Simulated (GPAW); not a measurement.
# A resonance of the Ti K edge of TiC (Fm-3m) against bond length

The cell was scaled uniformly, with the atoms at fixed fractional places, and the Ti K spectrum of atom 1 (6 C at 2.16 Å (octahedral, site symmetry m-3m) at V × 1) was computed each time (GPAW, PBE, excited-electron core hole (neutral cell), 16-atom cell with 6.1 Å between holes, 7×7×7 k points, dipole transitions, Gaussian full width 0.94 eV up to 4 eV, rising linearly to 3.5 eV at 25 eV). One of the maxima over 12 eV that can be followed through the series is drawn at random; its energy counts from each run's own zero, the lowest empty level, and is refined by a parabola through three grid points.

| volume | nearest distance R (Å) | maximum (eV) |
| --- | --- | --- |
| V × 0.94 | 2.115 | 15.21 |
| V × 0.97 | 2.137 | ? |
| V × 1 | 2.159 | 14.56 |
| V × 1.03 | 2.181 | 14.24 |
| V × 1.06 | 2.202 | 13.93 |

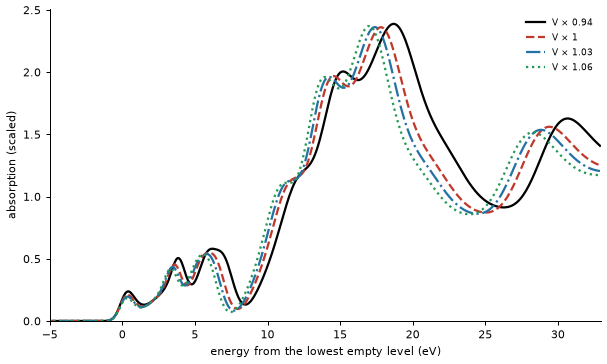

The spectra of the runs whose value is given.

The database entry behind the starting cell differs from later determinations by our own check (0.1 to 0.3 % short, probably kX units), so it need not match the best structure at ambient conditions.

Q: A scattering resonance should follow E = a + b/R². Fit this to the given rows and predict the maximum at V × 0.97.

With x = 1/R²: 0.22355, 0.21453, 0.21023 and 0.20624 Å⁻², mean 0.21364; the mean of E is 14.485 eV. Σ(x − x̄)(E − Ē) = 0.01219 and Σ(x − x̄)² = 0.0001654, so b = 73.7 eV Å² and a = 14.485 − 73.7 × 0.21364 = -1.27 eV. The line passes the given rows within 0.01 eV. At R = 2.137 Å, x = 0.21897 and E = 14.88 eV. The run gives 14.86 eV: the interpolation misses by +0.02 eV, against a total move of 1.28 eV over the series. The offset a shouldn't be read as the rule's energy origin: the zero itself moves with volume. Over so small a range of R any smooth trend fits this form. Quadrupole 1s→3d transitions, which feed the pre-edge, are not in the dipole spectrum. The holes are only 6.1 Å apart, so the shape is probably not converged with cell size; no larger cell was run here.

Wall times in the study that this comes from, which may hold more runs than are used here (GPAW, PBE, TiC, cutoff 430 eV), all on 4 MPI ranks of Arm Neoverse V2, shared host:

| run | atoms | k-mesh | spectrum's k-mesh | empty bands | core hole | wall time |
| --- | --- | --- | --- | --- | --- | --- |
| SCF | 2 | 10×10×10 | – | – | – | 3.8 s |
| core-level spectrum | 16 | 5×5×5 | 7×7×7 | 139 | XCH | 1.9 min |
| core-level spectrum | 16 | 5×5×5 | 7×7×7 | 133 | XCH | 1.9 min |
| core-level spectrum | 16 | 5×5×5 | 7×7×7 | 136 | XCH | 1.8 min |
| core-level spectrum | 16 | 5×5×5 | 7×7×7 | 142 | XCH | 2.3 min |
| core-level spectrum | 16 | 5×5×5 | 7×7×7 | 144 | XCH | 2.1 min |

[Hosts, paths, dates, database ids (printed as entryN), source tags and the programs' standing remarks are cut or masked in the printed files.]

[Lists of maxima count a maximum above −3 eV only where it reaches 4 % of the highest in the window and stands out from its surroundings by 2 % of it (1.5 % where it reaches 55 %); shoulders and weaker maxima are passed over, and of the rest the first, up to two pre-edge ones and the few strongest are named.]
